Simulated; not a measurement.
Run report: Si₂H₃ClOF₂, geometry relaxation (part 1 of 3)

- system: Si₂H₃ClOF₂
- method: RKS PBE0-D4/def2-TZVP

Figures and captions count atoms from 1; the log counts them from 0 in places.

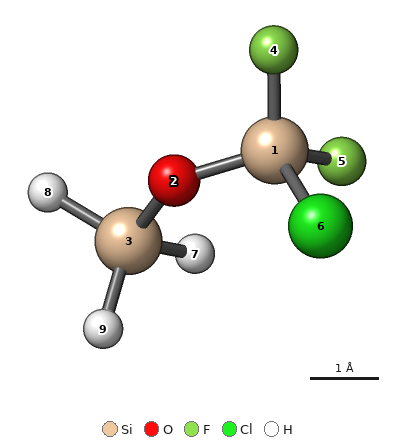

The starting structure (ball-and-stick view, seen at a tilt; atoms are numbered from 1 in the order of the input). Bond lengths as drawn: Cl–Si 2.02 Å, F–Si 1.57 Å, H–Si 1.48 Å and O–Si 1.61 to 1.68 Å.

Summary:

- outcome: converged
- total energy: −35801.6502 eV
- mean-field energy: −35801.4301 eV
- dispersion energy: −0.2201 eV
- SCF solution under orbital rotations: stable
- largest force (length of the vector) at the end: 0.003 eV/Å
- dipole moment: 1.94 D
- hardware: 4 CPU threads and a GPU, shared host
- wall time: 51 s (CPU time 79 s)
- peak memory: 0.88 GiB

Input file:
```yaml
crystal:
  periodic: [false, false, false]
  atoms:
    - {symbol: Si, position_ang: [-0.838760, 1.128196, 0.967949]}
    - {symbol: O, position_ang: [-0.494972, 0.570010, -0.506074]}
    - {symbol: Si, position_ang: [-0.877489, -0.821455, -1.364932]}
    - {symbol: F, position_ang: [0.449004, 1.772816, 1.591896]}
    - {symbol: F, position_ang: [-1.376546, -0.001788, 1.917188]}
    - {symbol: Cl, position_ang: [-2.257485, 2.555799, 0.850401]}
    - {symbol: H, position_ang: [-1.441249, -1.835333, -0.449826]}
    - {symbol: H, position_ang: [0.359990, -1.281203, -2.026020]}
    - {symbol: H, position_ang: [-1.886040, -0.428648, -2.377780]}
basis:
  gaussian: {orbitals: def2-TZVP}
hamiltonian: {xc: pbe0, dispersion: d4}
relax: {f_tol: 0.005, max_steps: 200}
```

Command:
```bash
dft run in.yaml --threads 4 --pin off --events-out ev --progress --plain --max-ram 66560MiB --backend cuda --devices 0, --max-vram 37GiB
```

What the program printed:
```
Functional definition: PBE0
  name "PBE0"
  cite "Adamo & Barone, J. Chem. Phys. 110, 6158 (1999) doi:10.1063/1.478522"
  cite "Perdew, Burke & Ernzerhof, Phys. Rev. Lett. 77, 3865 (1996) doi:10.1103/PhysRevLett.77.3865"
  parent pbe
  parameter a = 0.25
  parameter kappa = 0.804
  parameter beta = 0.06672455060314922
  exchange = (1 - a)*pbe_x(kappa = kappa, mu = beta*pi^2/3) + a*exact_x
  correlation = pbe_c(beta = beta)
1399 factors; their error is unknown
mean field evaluation 1: about -35795.2851 eV, gradient 6.4e1 eV
mean field evaluation 2: about -35785.9262 eV, gradient 9.9e1 eV
mean field evaluation 4: about -35801.1996 eV, gradient 4.8e0 eV
mean field evaluation 8: about -35801.2303 eV, gradient 3.0e-2 eV
mean field evaluation 16: about -35801.3603 eV, gradient 4.0e-5 eV
mean field -35801.36034860 eV, -1315.6757257776 hartree, gradient 4.0e-5 eV, S^2 0.000000; 0 other end points of the search recorded, 0 dependent functions left out
the calculation of the forces begins
reference -35801.36038179 eV, -1315.6757269971 hartree; 37, 37 occupied and 185, 185 virtual orbitals, 1399 factors
relax step   1: F+E_penalty+E_count = -35801.57904906 eV  Δ(F+E_penalty+E_count) = +0.000e0 eV  max|allowed force component| = 7.725e-1 eV/Å  Δτ_max = 0.0000 Å  (26 SCF iters, accepted)
these checks for a lower state are left out or cut short: starts, cluster_reference, orbital_swaps, neighbouring_geometries, increment
1399 factors; their error is unknown
mean field -35801.38213302 eV, -1315.6765263403 hartree, gradient 1.1e-5 eV, S^2 0.000000; 0 other end points of the search recorded, 0 dependent functions left out
[... from here on the field's lines of each further geometry are left out, up to the last ...]
relax step   2: F+E_penalty+E_count = -35801.60053869 eV  Δ(F+E_penalty+E_count) = -2.149e-2 eV  max|allowed force component| = 4.817e-1 eV/Å  Δτ_max = 0.0204 Å  (29 SCF iters, accepted)
relax step   3: F+E_penalty+E_count = -35801.61533519 eV  Δ(F+E_penalty+E_count) = -1.480e-2 eV  max|allowed force component| = 1.300e-1 eV/Å  Δτ_max = 0.0344 Å  (28 SCF iters, accepted)
relax step   4: F+E_penalty+E_count = -35801.62149410 eV  Δ(F+E_penalty+E_count) = -6.159e-3 eV  max|allowed force component| = 9.035e-2 eV/Å  Δτ_max = 0.0472 Å  (29 SCF iters, accepted)
relax step   5: F+E_penalty+E_count = -35801.63153097 eV  Δ(F+E_penalty+E_count) = -1.004e-2 eV  max|allowed force component| = 2.045e-1 eV/Å  Δτ_max = 0.1325 Å  (29 SCF iters, accepted)
relax step   6: F+E_penalty+E_count = -35801.63577577 eV  Δ(F+E_penalty+E_count) = -4.245e-3 eV  max|allowed force component| = 1.888e-1 eV/Å  Δτ_max = 0.0531 Å  (29 SCF iters, accepted)
relax step   7: F+E_penalty+E_count = -35801.63847627 eV  Δ(F+E_penalty+E_count) = -2.700e-3 eV  max|allowed force component| = 3.462e-1 eV/Å  Δτ_max = 0.0761 Å  (30 SCF iters, accepted)
relax step   8: F+E_penalty+E_count = -35801.64205471 eV  Δ(F+E_penalty+E_count) = -3.578e-3 eV  max|allowed force component| = 7.230e-2 eV/Å  Δτ_max = 0.0360 Å  (30 SCF iters, accepted)
relax step   9: F+E_penalty+E_count = -35801.64484769 eV  Δ(F+E_penalty+E_count) = -2.793e-3 eV  max|allowed force component| = 1.814e-2 eV/Å  Δτ_max = 0.0640 Å  (28 SCF iters, accepted)
relax step  10: F+E_penalty+E_count = -35801.64616185 eV  Δ(F+E_penalty+E_count) = -1.314e-3 eV  max|allowed force component| = 6.612e-2 eV/Å  Δτ_max = 0.0748 Å  (30 SCF iters, accepted)
relax step  11: F+E_penalty+E_count = -35801.64667082 eV  Δ(F+E_penalty+E_count) = -5.090e-4 eV  max|allowed force component| = 8.085e-2 eV/Å  Δτ_max = 0.0439 Å  (29 SCF iters, accepted)
relax step  12: F+E_penalty+E_count = -35801.64725197 eV  Δ(F+E_penalty+E_count) = -5.811e-4 eV  max|allowed force component| = 6.696e-2 eV/Å  Δτ_max = 0.0296 Å  (29 SCF iters, accepted)
relax step  13: F+E_penalty+E_count = -35801.64796030 eV  Δ(F+E_penalty+E_count) = -7.083e-4 eV  max|allowed force component| = 7.581e-2 eV/Å  Δτ_max = 0.0406 Å  (29 SCF iters, accepted)
relax step  14: F+E_penalty+E_count = -35801.64836216 eV  Δ(F+E_penalty+E_count) = -4.019e-4 eV  max|allowed force component| = 1.425e-1 eV/Å  Δτ_max = 0.0782 Å  (30 SCF iters, accepted)
relax step  15: F+E_penalty+E_count = -35801.64905268 eV  Δ(F+E_penalty+E_count) = -6.905e-4 eV  max|allowed force component| = 9.622e-2 eV/Å  Δτ_max = 0.0105 Å  (31 SCF iters, accepted)
relax step  16: F+E_penalty+E_count = -35801.64951866 eV  Δ(F+E_penalty+E_count) = -4.660e-4 eV  max|allowed force component| = 5.460e-3 eV/Å  Δτ_max = 0.0230 Å  (30 SCF iters, accepted)
relax step  17: F+E_penalty+E_count = -35801.64963738 eV  Δ(F+E_penalty+E_count) = -1.187e-4 eV  max|allowed force component| = 1.492e-2 eV/Å  Δτ_max = 0.0202 Å  (30 SCF iters, accepted)
relax step  18: F+E_penalty+E_count = -35801.64976715 eV  Δ(F+E_penalty+E_count) = -1.298e-4 eV  max|allowed force component| = 2.430e-2 eV/Å  Δτ_max = 0.0398 Å  (29 SCF iters, accepted)
relax step  19: F+E_penalty+E_count = -35801.64976406 eV  Δ(F+E_penalty+E_count) = +3.092e-6 eV  max|allowed force component| = 1.736e-2 eV/Å  Δτ_max = 0.0142 Å  (30 SCF iters, rejected (line search))
relax step  20: F+E_penalty+E_count = -35801.64983107 eV  Δ(F+E_penalty+E_count) = -6.392e-5 eV  max|allowed force component| = 1.312e-2 eV/Å  Δτ_max = 0.0069 Å  (31 SCF iters, accepted)
relax step  21: F+E_penalty+E_count = -35801.64985153 eV  Δ(F+E_penalty+E_count) = -2.046e-5 eV  max|allowed force component| = 7.427e-3 eV/Å  Δτ_max = 0.0089 Å  (31 SCF iters, accepted)
relax step  22: F+E_penalty+E_count = -35801.64986909 eV  Δ(F+E_penalty+E_count) = -1.756e-5 eV  max|allowed force component| = 6.464e-3 eV/Å  Δτ_max = 0.0127 Å  (30 SCF iters, accepted)
relax step  23: F+E_penalty+E_count = -35801.64988106 eV  Δ(F+E_penalty+E_count) = -1.196e-5 eV  max|allowed force component| = 1.199e-2 eV/Å  Δτ_max = 0.0105 Å  (30 SCF iters, accepted)
relax step  24: F+E_penalty+E_count = -35801.64989337 eV  Δ(F+E_penalty+E_count) = -1.231e-5 eV  max|allowed force component| = 1.178e-2 eV/Å  Δτ_max = 0.0042 Å  (31 SCF iters, accepted)
relax step  25: F+E_penalty+E_count = -35801.64994340 eV  Δ(F+E_penalty+E_count) = -5.004e-5 eV  max|allowed force component| = 1.125e-2 eV/Å  Δτ_max = 0.0261 Å  (30 SCF iters, accepted)
relax step  26: F+E_penalty+E_count = -35801.64996310 eV  Δ(F+E_penalty+E_count) = -1.970e-5 eV  max|allowed force component| = 1.786e-2 eV/Å  Δτ_max = 0.0231 Å  (30 SCF iters, accepted)
relax step  27: F+E_penalty+E_count = -35801.64997938 eV  Δ(F+E_penalty+E_count) = -1.628e-5 eV  max|allowed force component| = 1.580e-2 eV/Å  Δτ_max = 0.0042 Å  (23 SCF iters, accepted)
relax step  28: F+E_penalty+E_count = -35801.64999743 eV  Δ(F+E_penalty+E_count) = -1.805e-5 eV  max|allowed force component| = 1.275e-2 eV/Å  Δτ_max = 0.0072 Å  (31 SCF iters, accepted)
relax step  29: F+E_penalty+E_count = -35801.65002859 eV  Δ(F+E_penalty+E_count) = -3.116e-5 eV  max|allowed force component| = 8.806e-3 eV/Å  Δτ_max = 0.0220 Å  (30 SCF iters, accepted)
relax step  30: F+E_penalty+E_count = -35801.65004528 eV  Δ(F+E_penalty+E_count) = -1.669e-5 eV  max|allowed force component| = 9.761e-3 eV/Å  Δτ_max = 0.0369 Å  (29 SCF iters, accepted)
relax step  31: F+E_penalty+E_count = -35801.65005321 eV  Δ(F+E_penalty+E_count) = -7.928e-6 eV  max|allowed force component| = 7.518e-3 eV/Å  Δτ_max = 0.0074 Å  (31 SCF iters, accepted)
relax step  32: F+E_penalty+E_count = -35801.65006408 eV  Δ(F+E_penalty+E_count) = -1.087e-5 eV  max|allowed force component| = 8.548e-3 eV/Å  Δτ_max = 0.0049 Å  (31 SCF iters, accepted)
relax step  33: F+E_penalty+E_count = -35801.65008303 eV  Δ(F+E_penalty+E_count) = -1.895e-5 eV  max|allowed force component| = 1.161e-2 eV/Å  Δτ_max = 0.0130 Å  (29 SCF iters, accepted)
relax step  34: F+E_penalty+E_count = -35801.65010927 eV  Δ(F+E_penalty+E_count) = -2.624e-5 eV  max|allowed force component| = 1.809e-2 eV/Å  Δτ_max = 0.0387 Å  (28 SCF iters, accepted)
relax step  35: F+E_penalty+E_count = -35801.65011138 eV  Δ(F+E_penalty+E_count) = -2.111e-6 eV  max|allowed force component| = 9.671e-3 eV/Å  Δτ_max = 0.0148 Å  (30 SCF iters, accepted)
relax step  36: F+E_penalty+E_count = -35801.65011903 eV  Δ(F+E_penalty+E_count) = -7.653e-6 eV  max|allowed force component| = 1.321e-2 eV/Å  Δτ_max = 0.0168 Å  (30 SCF iters, accepted)
relax step  37: F+E_penalty+E_count = -35801.65012712 eV  Δ(F+E_penalty+E_count) = -8.091e-6 eV  max|allowed force component| = 1.335e-2 eV/Å  Δτ_max = 0.0065 Å  (30 SCF iters, accepted)
relax step  38: F+E_penalty+E_count = -35801.65013383 eV  Δ(F+E_penalty+E_count) = -6.707e-6 eV  max|allowed force component| = 9.783e-3 eV/Å  Δτ_max = 0.0025 Å  (24 SCF iters, accepted)
relax step  39: F+E_penalty+E_count = -35801.65013922 eV  Δ(F+E_penalty+E_count) = -5.387e-6 eV  max|allowed force component| = 5.006e-3 eV/Å  Δτ_max = 0.0043 Å  (23 SCF iters, accepted)
the calculation of the forces begins
reference -35801.43009499 eV, -1315.6782889099 hartree; 37, 37 occupied and 185, 185 virtual orbitals, 1399 factors
relax step  40: F+E_penalty+E_count = -35801.65014022 eV  Δ(F+E_penalty+E_count) = -1.000e-6 eV  max|allowed force component| = 3.237e-3 eV/Å  Δτ_max = 0.0007 Å  (20 SCF iters, accepted)
1399 factors; their error is unknown
mean field evaluation 288: about -35786.2111 eV, gradient 9.9e1 eV
```

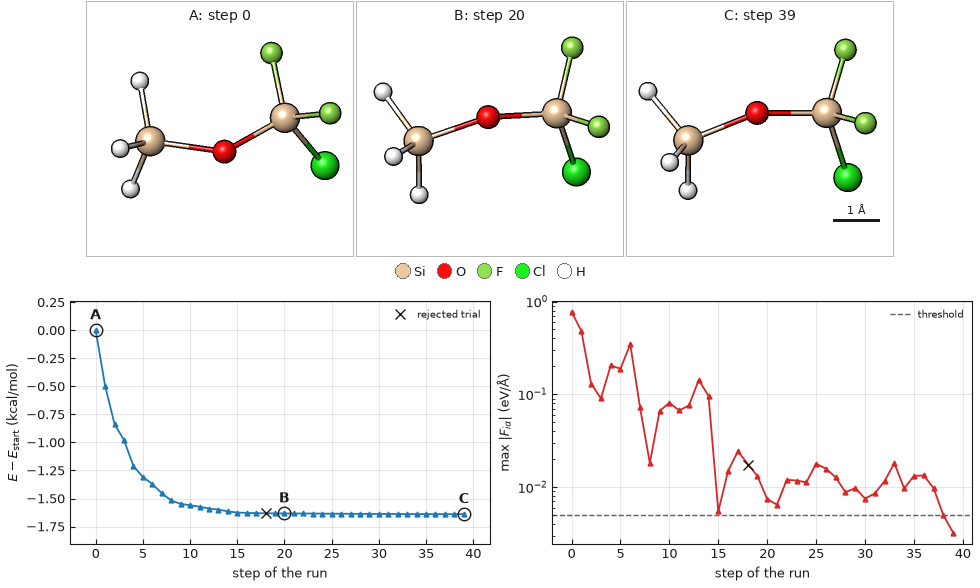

Frames of the relaxation (ball-and-stick view, seen at a tilt) above the curves, on which the letters mark them (the first geometry is step 0 here and step 1 in the log).

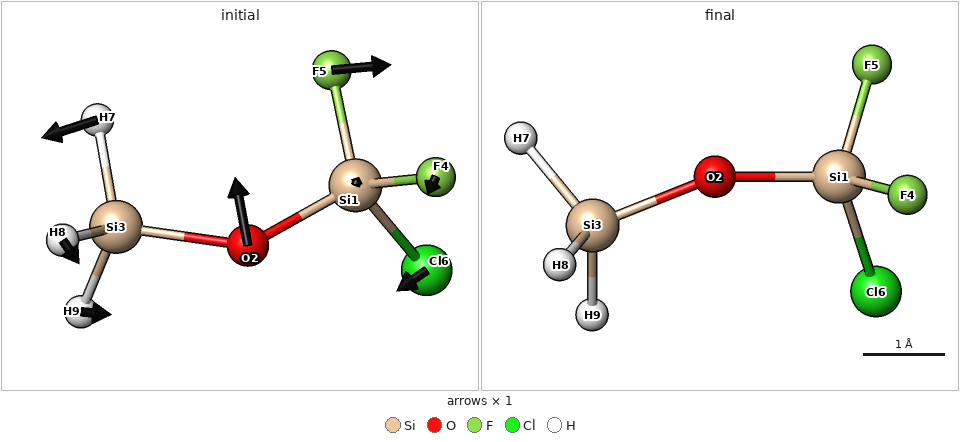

Before (left) and after (right) the relaxation, at one scale (ball-and-stick view, seen at a tilt). The black arrows give the displacements, at true length. The atom that moves furthest after the best rigid fit is O2 (0.89 Å). By element the largest moves are O 0.89 Å, F 0.76 Å, H 0.75 Å, Cl 0.48 Å, Si 0.12 Å. Distances before and after: O2–Si3 1.679 → 1.648 Å, Si1–O2 1.613 → 1.590 Å. Among the angles that change: Si1–O2–Si3 134.9° → 152.3°, O2–Si3–H9 106.6° → 109.3°, F4–Si1–F5 109.6° → 107.2°. After 39 geometry steps the energy has fallen by 1.64 kcal/mol. The largest force component goes from 0.77 to 0.0032 eV/Å. The line search rejected the trial step at point 18 (counted from 0) and went back. (Atoms are counted from 1 in the order of the input.)

```
mean field -35801.43006187 eV, -1315.6782876929 hartree, gradient 3.1e-5 eV, S^2 0.000000; 1 other end points of the search recorded, 0 dependent functions left out
the calculation of the forces begins
reference -35801.43009499 eV, -1315.6782889099 hartree; 37, 37 occupied and 185, 185 virtual orbitals, 1399 factors
Total energy: -35801.65017334 eV, -1315.6863766400 hartree
Atom 0 at    -0.839549     1.093755     1.078769 Å, force    -0.002332     0.001043     0.000152 eV/Å
Atom 1 at    -0.624424    -0.100856     0.052260 Å, force     0.000844    -0.000149    -0.003237 eV/Å
Atom 2 at    -0.916043    -0.864997    -1.377941 Å, force     0.002371    -0.000840    -0.000201 eV/Å
Atom 3 at     0.521966     1.838782     1.329455 Å, force     0.001247    -0.000292    -0.000056 eV/Å
Atom 4 at    -1.320397     0.527570     2.464144 Å, force    -0.000429     0.000016     0.002676 eV/Å
Atom 5 at    -2.197474     2.427484     0.413181 Å, force     0.000086     0.000064     0.000067 eV/Å
Atom 6 at    -1.395242    -2.233833    -1.078999 Å, force    -0.001363     0.000016     0.000219 eV/Å
Atom 7 at     0.351324    -0.918157    -2.142321 Å, force     0.000433     0.000418    -0.000022 eV/Å
Atom 8 at    -1.943707    -0.111354    -2.135748 Å, force    -0.000858    -0.000275     0.000401 eV/Å
Dipole moment:    -0.069588    -0.194928    -0.347528 e Å
```

Trajectory as extended XYZ (Å, eV, eV/Å), 40 frames, from step=1 to step=40:
```
9
Properties=species:S:1:pos:R:3:forces:R:3 step=1 energy=-35801.57905
Si   -0.8388    1.1282    0.9679   -0.0462   0.3661  -0.7725
O    -0.4950    0.5700   -0.5061   -0.2267  -0.5988   0.4742
Si   -0.8775   -0.8215   -1.3649    0.0395   0.7437   0.0117
F     0.4490    1.7728    1.5919    0.0475  -0.1310   0.1049
F    -1.3765   -0.0018    1.9172    0.1290  -0.1522   0.0899
Cl   -2.2575    2.5558    0.8504   -0.0273   0.0252   0.0420
H    -1.4412   -1.8353   -0.4498    0.0361  -0.0821   0.0490
H     0.3600   -1.2812   -2.0260    0.0464  -0.0877   0.0189
H    -1.8860   -0.4286   -2.3778    0.0017  -0.0832  -0.0181
```

Hardware used: one NVIDIA H100 GPU, with 4 threads of AMD EPYC 7R13. The machine and GPU were shared with other jobs. The program was a development build.
